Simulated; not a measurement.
# Magnetic order in a calculation of EuGa₂

EuGa₂, orthorhombic, space group Imma (No. 74). Collinear spins, PBEsol+U. Arrows show the moments; their direction in space is only a way to draw them. Other atoms are drawn small. Thin lines mark a cell that repeats in the calculation.

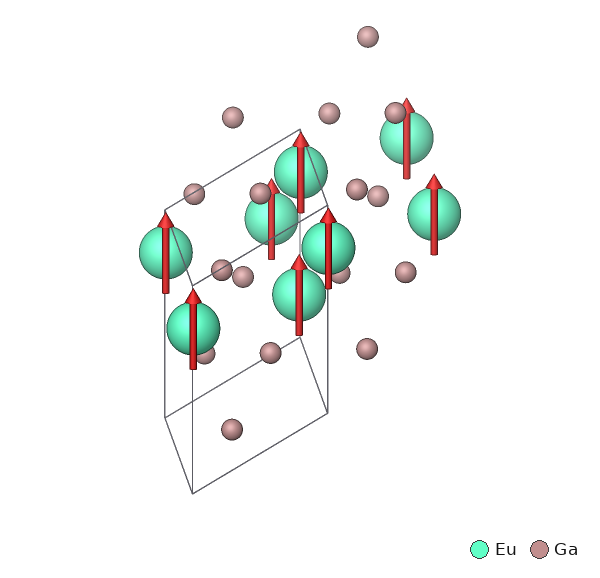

The Eu atoms carry 6.92 μB each, as the program attributes them to the atoms. All Eu moments point the same way: the order is ferromagnetic. Whether this order is the lowest in energy takes runs of other orders to tell.

Run time: 4.5 min on 4 threads of Intel Xeon Platinum 8259CL at 2.50GHz (Skylake/Cascade Lake), shared host (SCF, PBEsol+U, spin-polarised, EuGa2, 6 atoms, k-mesh 12×12×12, cutoff 420 eV).
